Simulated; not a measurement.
# AlN: rattled cells

Aim: for AlN, see what random moves of the atoms cost.

Program: an electronic-structure code. Level of theory: DFT r2SCAN, scalar-relativistic, plane waves, PAW. These are calculated values, not measurements.

## 1. The starting structure

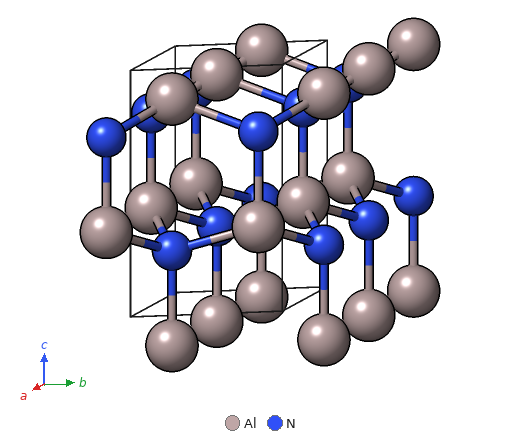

The starting structure, seen slightly off an axis (aluminium light grey, nitrogen blue). 3×2×1 cells are drawn. Atoms on the faces are drawn again on the opposite ones.

Coordinates:

```xyz
4
Lattice="3.1110 0.0000 0.0000 -1.5555 2.6942 0.0000 0.0000 0.0000 4.9780" Properties=species:S:1:pos:R:3 pbc="T T T"
Al    0.0000    1.7961    0.0000
Al    1.5555    0.8981    2.4890
N     0.0000    1.7961    1.9165
N     1.5555    0.8981    4.4055
```

No relaxation comes first: the listed cell is the starting point.

## 2. Zero of energy

Reference values: F = -1856.9670 eV; pressure -0.60 GPa; largest force 0.194 eV/Å; gap on the mesh 4.80 eV. It was computed beforehand with the settings of the runs below.

## 3. The scan: rattled cells

All atoms are moved at random with no net shift, in some cells together with a random strain.

## 4. At rms move = 0.057 Å

Input file input.yaml:

```yaml
crystal:
  lattice:
    - [3.1110021516, 0.0, 0.0]
    - [-1.5555010758, 2.6942068945, 0.0]
    - [0.0, 0.0, 4.978]
  atoms:
    - { symbol: Al, position: [0.3172574938, 0.6616665852, -0.0067688768] }
    - { symbol: Al, position: [0.6695472561, 0.3374501769, 0.4946692515] }
    - { symbol: "N", position: [0.3352791861, 0.671439505, 0.3805626799] }
    - { symbol: "N", position: [0.6779160639, 0.3294437329, 0.9015369454] }
basis:
  ecutwfc: 500
kpoints:
  mp_grid: { grid: [12, 12, 6] }
hamiltonian:
  xc: r2scan
scf:
  occupations: { method: gaussian, width: 0.05 }
output:
  forces: true
  stress: true
  eigenvalues: true
```

The run is started by

```bash
dft run input.yaml --threads 2 --pin off --max-ram 5120MiB --backend cpu --events-out ev --progress --plain --runs-dir out
```

Log, shortened:

```text
Warning: RAYON_NUM_THREADS=2 ignored (pool sized by the plan → 2); use --threads N
[...]
Pseudopotentials: kind: paw
Pseudopotential: Al, paw, valence charge 3, recommended cutoff 500 eV (meta_gga), Al.paw
Pseudopotential: N, paw, valence charge 5, recommended cutoff 500 eV (meta_gga), N.paw
Functional definition: r2SCAN
[...]
Crystal: 4 atoms, lattice volume = 41.724 Å³
Basis set: ecut = 500 eV, 1087 PW (Γ), exchange–correlation on 96×96×160 points (64 copies of the dense FFT grid, shifted against one another)
Bands: 12, of which v1, the nominal top of the filled ones, is band 8 counted from 1 (7 counted from 0)
Symmetry: 1 space group operations
Space group: P1 (ITA 1), of the structure as read, at distance tolerance 3.5e-5 Å
k-points: 436 of 864 (time reversal used)
[...]
SCF iter   1: F=—  HF=-1856.631108 eV  |F-HF|=—  |Δ(HF+E_count)|=         —  Δρ=6.63e-3  dr2=1.84e-2  dr2_τ=3.15e-1  ethr=1.77e-3  ⟨swp⟩=5.8  Hψ=34954  notcnv=0
[...]
SCF iter   7: F=-1856.771742 eV  HF=-1856.771742 eV  |F-HF|=1.59e-9  |Δ(HF+E_count)|=   1.23e-7  Δρ=6.30e-6  dr2=1.13e-8  dr2_τ=5.44e-10  ethr=6.25e-10  ⟨swp⟩=4.8  Hψ=22984  notcnv=0
[...]
SCF converged after 7 iterations
Free energy (F): -1856.771742 eV
[...]
E sigma→0 (E₀):  -1856.771742 eV
Fermi energy:    9.433879 eV
[...]
--- Forces (eV/Å), atoms counted from 1 ---
  atom   1  Al     1.59633094     0.33958878     1.11423678
  atom   2  Al    -0.01070632    -0.03307728     0.44127786
  atom   3  N      0.02403843    -0.08694148     0.51111418
  atom   4  N     -1.60966740    -0.21957438    -2.06634496
[...]
--- Stress (GPa, compression-positive) ---
        3.756820       4.503282       1.527374
        4.503485       3.262179       0.486542
        1.527227       0.486383      -5.107020
  P = ⅓ Tr σ = 0.6373 GPa (6.373 kbar)
--- Band table (eV; the first three rows and the last of 436) ---
  k-point 0: bands = ["-9.0755", "-6.9567", "0.9238", "5.7311", "6.0117", "6.5460", "6.6439", "7.1570", "11.7107", "14.4491", "18.4930", "18.8420"]
[...]
```

Wall time 12 s (2 threads of Oxide Virtual Turin-like (Zen 5), shared host); peak memory 0.74 GiB.

## 5. rms move = 0.234 Å

Input file input.yaml:

```yaml
crystal:
  lattice:
    - [3.0810065523, 0.0223385985, -0.1667156229]
    - [-1.5211574824, 2.6150173211, 0.0174546217]
    - [-0.2667662477, -0.1217672181, 5.0979117909]
  atoms:
    - { symbol: Al, position: [0.2945637958, 0.6517530153, -0.0066447841] }
    - { symbol: Al, position: [0.7271771142, 0.3643746228, 0.5063459863] }
    - { symbol: "N", position: [0.2794287525, 0.7192382702, 0.3651556711] }
    - { symbol: "N", position: [0.6988303375, 0.2646340917, 0.9051431267] }
basis:
  ecutwfc: 500
kpoints:
  mp_grid: { grid: [12, 12, 6] }
hamiltonian:
  xc: r2scan
scf:
  occupations: { method: gaussian, width: 0.05 }
output:
  forces: true
  stress: true
  eigenvalues: true
```

The run is started by

```bash
dft run input.yaml --threads 2 --pin off --max-ram 5120MiB --backend cpu --events-out ev --progress --plain --runs-dir out
```

Log, shortened:

```text
[...]
SCF converged after 8 iterations
Free energy (F): -1854.747234 eV
[...]
E sigma→0 (E₀):  -1854.747234 eV
Fermi energy:    9.539963 eV
[...]
--- Forces (eV/Å), atoms counted from 1 ---
  atom   1  Al     4.77205785     1.00912217     3.36660246
  atom   2  Al    -3.30046918    -1.26877686     0.37679083
  atom   3  N      3.52512583     0.42600797     0.62310618
  atom   4  N     -4.99671269    -0.16635016    -4.36650216
[...]
--- Stress (GPa, compression-positive) ---
       17.017206      27.766334      10.630729
       27.766207      37.022900       8.980938
       10.630840       8.980918      -0.341367
  P = ⅓ Tr σ = 17.8996 GPa (178.996 kbar)
--- Band table (eV; the first three rows and the last of 436) ---
  k-point 0: bands = ["-9.0570", "-6.9227", "0.8188", "5.2132", "6.3928", "6.8901", "7.3116", "7.7760", "11.3209", "14.8286", "17.2023", "19.1937"]
[...]
```

Wall time 14 s (2 threads of Oxide Virtual Turin-like (Zen 5), shared host); peak memory 0.74 GiB.

## 6. rms move = 0.075 Å

Input file input.yaml:

```yaml
crystal:
  lattice:
    - [3.3305371083, 0.0229743356, -0.1080304386]
    - [-1.6453721959, 2.6488298216, 0.1159195788]
    - [-0.1728624724, 0.1143787072, 5.3151866262]
  atoms:
    - { symbol: Al, position: [0.3044071598, 0.6421983901, -0.0110027093] }
    - { symbol: Al, position: [0.672390271, 0.3431511881, 0.49561156] }
    - { symbol: "N", position: [0.34155986, 0.6540440144, 0.3924330729] }
    - { symbol: "N", position: [0.6816427092, 0.3606064074, 0.8929580764] }
basis:
  ecutwfc: 500
kpoints:
  mp_grid: { grid: [12, 12, 6] }
hamiltonian:
  xc: r2scan
scf:
  occupations: { method: gaussian, width: 0.05 }
output:
  forces: true
  stress: true
  eigenvalues: true
```

The run is started by

```bash
dft run input.yaml --threads 2 --pin off --max-ram 5120MiB --backend cpu --events-out ev --progress --plain --runs-dir out
```

Log, shortened:

```text
Warning: RAYON_NUM_THREADS=2 ignored (pool sized by the plan → 2); use --threads N
[...]
[... 4 set-up lines as earlier in the session ...]
[...]
Crystal: 4 atoms, lattice volume = 47.018 Å³
Basis set: ecut = 500 eV, 1187 PW (Γ), exchange–correlation on 100×96×160 points (64 copies of the dense FFT grid, shifted against one another)
Bands: 12, of which v1, the nominal top of the filled ones, is band 8 counted from 1 (7 counted from 0)
[... 1 set-up line as earlier in the session ...]
Space group: P1 (ITA 1), of the structure as read, at distance tolerance 3.6e-5 Å
k-points: 436 of 864 (time reversal used)
[...]
SCF iter   1: F=—  HF=-1856.007142 eV  |F-HF|=—  |Δ(HF+E_count)|=         —  Δρ=6.64e-3  dr2=2.22e-2  dr2_τ=2.33e-1  ethr=1.77e-3  ⟨swp⟩=5.7  Hψ=34566  notcnv=0
[...]
SCF iter   8: F=-1856.118377 eV  HF=-1856.118377 eV  |F-HF|=2.16e-9  |Δ(HF+E_count)|=   1.60e-9  Δρ=3.33e-6  dr2=5.87e-9  dr2_τ=8.96e-11  ethr=6.25e-10  ⟨swp⟩=4.0  Hψ=16508  notcnv=0
[...]
SCF converged after 8 iterations
Free energy (F): -1856.118377 eV
[...]
E sigma→0 (E₀):  -1856.118377 eV
Fermi energy:    7.653097 eV
[...]
--- Forces (eV/Å), atoms counted from 1 ---
  atom   1  Al     1.26334438     1.13417845     1.15337473
  atom   2  Al     0.85974201    -0.41715674     0.44749430
  atom   3  N     -1.15582936     0.35019050    -0.63463738
  atom   4  N     -0.96727214    -1.06720973    -0.96619086
[...]
--- Stress (GPa, compression-positive) ---
      -20.258958      -1.938412       9.595979
       -1.938485      -8.695812      -3.778372
        9.596001      -3.778229     -24.799825
  P = ⅓ Tr σ = -17.9182 GPa (-179.182 kbar)
--- Band table (eV; the first three rows and the last of 436) ---
  k-point 0: bands = ["-9.5886", "-7.9627", "0.2662", "4.4113", "5.0103", "5.4015", "5.6904", "6.0049", "9.3013", "12.2644", "16.0544", "16.4923"]
[...]
```

Run time: 19 s. Hardware: 2 threads of Oxide Virtual Turin-like (Zen 5), shared host; peak memory 0.77 GiB.

## 7. rms move = 0.099 Å

Input file input.yaml:

```yaml
crystal:
  lattice:
    - [3.1110021516, 0.0, 0.0]
    - [-1.5555010758, 2.6942068945, 0.0]
    - [0.0, 0.0, 4.978]
  atoms:
    - { symbol: Al, position: [0.3532985532, 0.6927060005, -0.0088109062] }
    - { symbol: Al, position: [0.6707423312, 0.3590164226, 0.494208344] }
    - { symbol: "N", position: [0.2975609111, 0.642532941, 0.3979932121] }
    - { symbol: "N", position: [0.6783982045, 0.3057446359, 0.8866093501] }
basis:
  ecutwfc: 500
kpoints:
  mp_grid: { grid: [12, 12, 6] }
hamiltonian:
  xc: r2scan
scf:
  occupations: { method: gaussian, width: 0.05 }
output:
  forces: true
  stress: true
  eigenvalues: true
```

The run is started by

```bash
dft run input.yaml --threads 2 --pin off --max-ram 5120MiB --backend cpu --events-out ev --progress --plain --runs-dir out
```

Log, shortened:

```text
[...]
SCF converged after 7 iterations
Free energy (F): -1856.431335 eV
[...]
E sigma→0 (E₀):  -1856.431335 eV
Fermi energy:    9.466350 eV
[...]
--- Forces (eV/Å), atoms counted from 1 ---
  atom   1  Al     0.24310007    -3.17027607     1.32256298
  atom   2  Al    -1.00170723    -2.12440098     1.11131450
  atom   3  N      1.53776686     2.12784899    -1.75890064
  atom   4  N     -0.77914535     3.16688458    -0.67506825
[...]
--- Stress (GPa, compression-positive) ---
        6.243987       5.668747      -1.444935
        5.668684       9.251072      -5.628026
       -1.444894      -5.627919      -5.072838
  P = ⅓ Tr σ = 3.4741 GPa (34.741 kbar)
--- Band table (eV; the first three rows and the last of 436) ---
  k-point 0: bands = ["-9.0824", "-6.9796", "0.9435", "5.6183", "5.8876", "6.5872", "6.6602", "7.2558", "11.6769", "14.3801", "18.4550", "18.6454"]
[...]
```

It took 13 s on 2 threads of Oxide Virtual Turin-like (Zen 5), shared host; peak memory 0.73 GiB.

## 8. Point rms move = 0.343 Å

Input file input.yaml:

```yaml
crystal:
  lattice:
    - [3.0233459428, 0.0527152609, -0.0927893387]
    - [-1.4660202163, 2.5021677807, -0.0462924447]
    - [-0.1484747697, -0.1712550193, 4.9116519466]
  atoms:
    - { symbol: Al, position: [0.3058501805, 0.5993042378, -0.086637606] }
    - { symbol: Al, position: [0.6963283094, 0.3950300978, 0.4697638625] }
    - { symbol: "N", position: [0.3639856657, 0.677794412, 0.4617455408] }
    - { symbol: "N", position: [0.6338358443, 0.3278712525, 0.9251282027] }
basis:
  ecutwfc: 500
kpoints:
  mp_grid: { grid: [12, 12, 6] }
hamiltonian:
  xc: r2scan
scf:
  occupations: { method: gaussian, width: 0.05 }
output:
  forces: true
  stress: true
  eigenvalues: true
```

The run is started by

```bash
dft run input.yaml --threads 2 --pin off --max-ram 5120MiB --backend cpu --events-out ev --progress --plain --runs-dir out
```

Log, shortened:

```text
Warning: RAYON_NUM_THREADS=2 ignored (pool sized by the plan → 2); use --threads N
[...]
[... 4 set-up lines as earlier in the session ...]
[...]
Crystal: 4 atoms, lattice volume = 37.454 Å³
Basis set: ecut = 500 eV, 963 PW (Γ), exchange–correlation on 96×96×144 points (64 copies of the dense FFT grid, shifted against one another)
Bands: 12, of which v1, the nominal top of the filled ones, is band 8 counted from 1 (7 counted from 0)
[... 1 set-up line as earlier in the session ...]
Space group: P1 (ITA 1), of the structure as read, at distance tolerance 3.3e-5 Å
k-points: 436 of 864 (time reversal used)
[...]
SCF iter   1: F=—  HF=-1853.194247 eV  |F-HF|=—  |Δ(HF+E_count)|=         —  Δρ=7.86e-3  dr2=2.26e-2  dr2_τ=5.22e-1  ethr=1.77e-3  ⟨swp⟩=6.0  Hψ=37180  notcnv=0
[...]
SCF iter   7: F=-1853.345947 eV  HF=-1853.345947 eV  |F-HF|=1.70e-8  |Δ(HF+E_count)|=   3.98e-8  Δρ=1.04e-5  dr2=3.44e-8  dr2_τ=1.85e-9  ethr=6.25e-10  ⟨swp⟩=3.0  Hψ=20260  notcnv=0
[...]
SCF converged after 7 iterations
Free energy (F): -1853.345947 eV
[...]
E sigma→0 (E₀):  -1853.345947 eV
Fermi energy:    11.201173 eV
[...]
--- Forces (eV/Å), atoms counted from 1 ---
  atom   1  Al    -7.74650366     5.32695494     0.41374803
  atom   2  Al     5.33996773    -4.07439102    -0.60912475
  atom   3  N     -6.29740216     2.99316119    -0.46376008
  atom   4  N      8.70398244    -4.24576321     0.65914403
[...]
--- Stress (GPa, compression-positive) ---
      116.240467     -46.830944      12.701097
      -46.831982      51.139540       9.637644
       12.701523       9.637376       4.537552
  P = ⅓ Tr σ = 57.3059 GPa (573.059 kbar)
--- Band table (eV; the first three rows and the last of 436) ---
  k-point 0: bands = ["-8.7979", "-6.3765", "1.8096", "6.2040", "6.6824", "6.9532", "7.5995", "9.1777", "13.2246", "17.2435", "19.2658", "21.1798"]
[...]
```

Wall time 11 s (2 threads of Oxide Virtual Turin-like (Zen 5), shared host); peak memory 0.69 GiB.

## 9. The scan collected

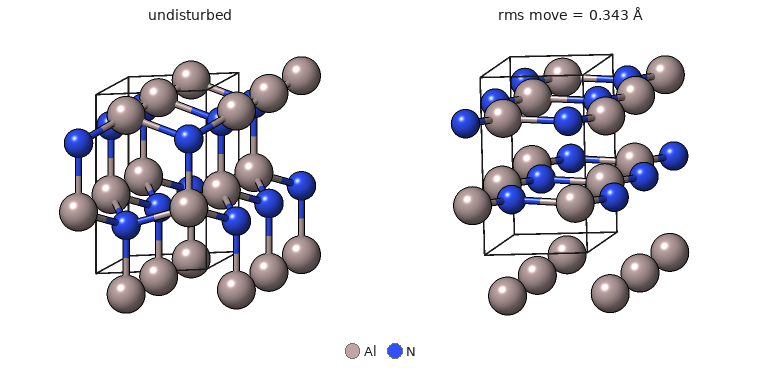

The undisturbed cell and the costliest point of the scan, at one scale, with neighbouring cells.

All points in order; energies are free energies above the reference cell:

```csv
rms move (Å),ΔE (meV/atom),largest force (eV/Å),shortest distance (Å),pressure (GPa),gap on the mesh (eV)
0.000,0.0,0.19,1.89,-0.6,4.80
0.057,48.8,2.63,1.78,0.6,4.55
0.075,212.2,2.05,1.83,-17.9,3.30
0.099,133.9,3.44,1.73,3.5,4.42
0.234,555.0,6.64,1.63,17.9,3.53
0.343,905.3,9.71,1.54,57.3,4.05
```

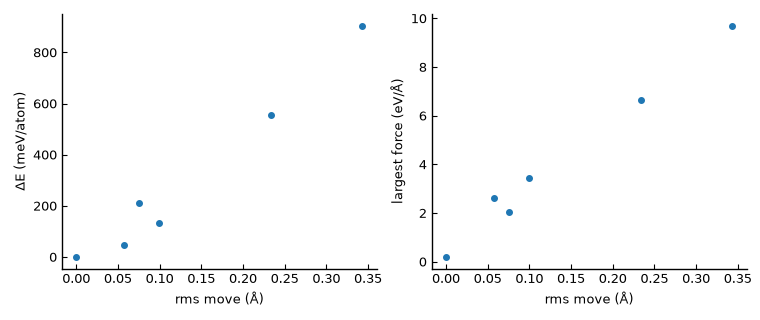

ΔE and largest force along the scan.

## 10. Summary of results

| quantity | value |
| --- | --- |
| costliest cell | 905.3 meV/atom at an rms move of 0.343 Å |

The cost runs from 48.8 to 905.3 meV/atom. Energy over the square of the rms move lies between 7.7 and 37.2 eV/Å² per atom; a harmonic solid under isotropic random moves would keep it roughly constant, while strain and close contacts change it. The gap on the mesh stays between 3.30 and 4.80 eV.
